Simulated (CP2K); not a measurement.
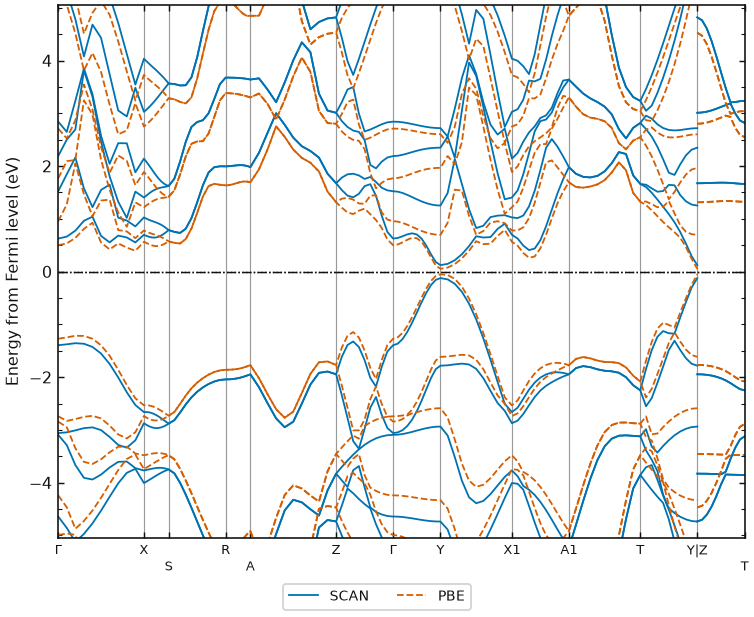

Band structures of P, space group Cmce, 4 atoms in the primitive cell (a = 3.30 Å, b = 4.54 Å, c = 5.71 Å, α = 90.00°, β = 73.22°, γ = 90.00°), by two methods on the same cell. Each is counted from its own Fermi level.

Question: How do the methods compare?

Answer: SCAN gives a gap of 0.25 eV along the path and PBE gives a gap of 0.10 eV along the path. Over the top 3 filled bands the two differ by 0.21 eV on average.

Settings. SCAN: POTENTIAL_UZH P GTH-PBE-q5; TZVP-MOLOPT-PBE-GTH basis, no spin polarisation, no spin-orbit coupling, 8×6×8 k mesh, Fermi-Dirac smearing of 0.05 eV (CP2K). PBE: GTH_POTENTIALS P GTH-BLYP-q5; DZVP-MOLOPT-SR-GTH basis, no spin polarisation, no spin-orbit coupling, 8×6×8 k mesh, Fermi-Dirac smearing of 0.05 eV (CP2K).

In reduced coordinates of the cell that was run, X is (0.545, 0, 0.273), S is (0.5, 0, 0), R is (0.5, 0.5, 0), A is (0.545, 0.5, 0.273), Z is (0, 0.5, 0), Y is (0, 0, −0.5), X1 is (0.455, 0, −0.273), A1 is (0.455, 0.5, −0.273) and T is (0, 0.5, −0.5). Bands are joined in order of energy. The potentials were made for another functional. The basis of atomic orbitals isn't converged, which shifts gaps and empty levels. LDA, GGA and most meta-GGA functionals understate gaps.

Wall times with 4 atoms in the input: PBE band structure, 9.3 s on 4 MPI ranks of Arm Neoverse V1; SCAN band structure, 16 s on 4 MPI ranks of Arm Neoverse V2. Launch command: `OMP_NUM_THREADS=1 mpirun -n 4 cp2k.psmp -i p_bands.inp -o p_bands.out`. This isn't a like-for-like benchmark. The hosts were shared with other jobs.
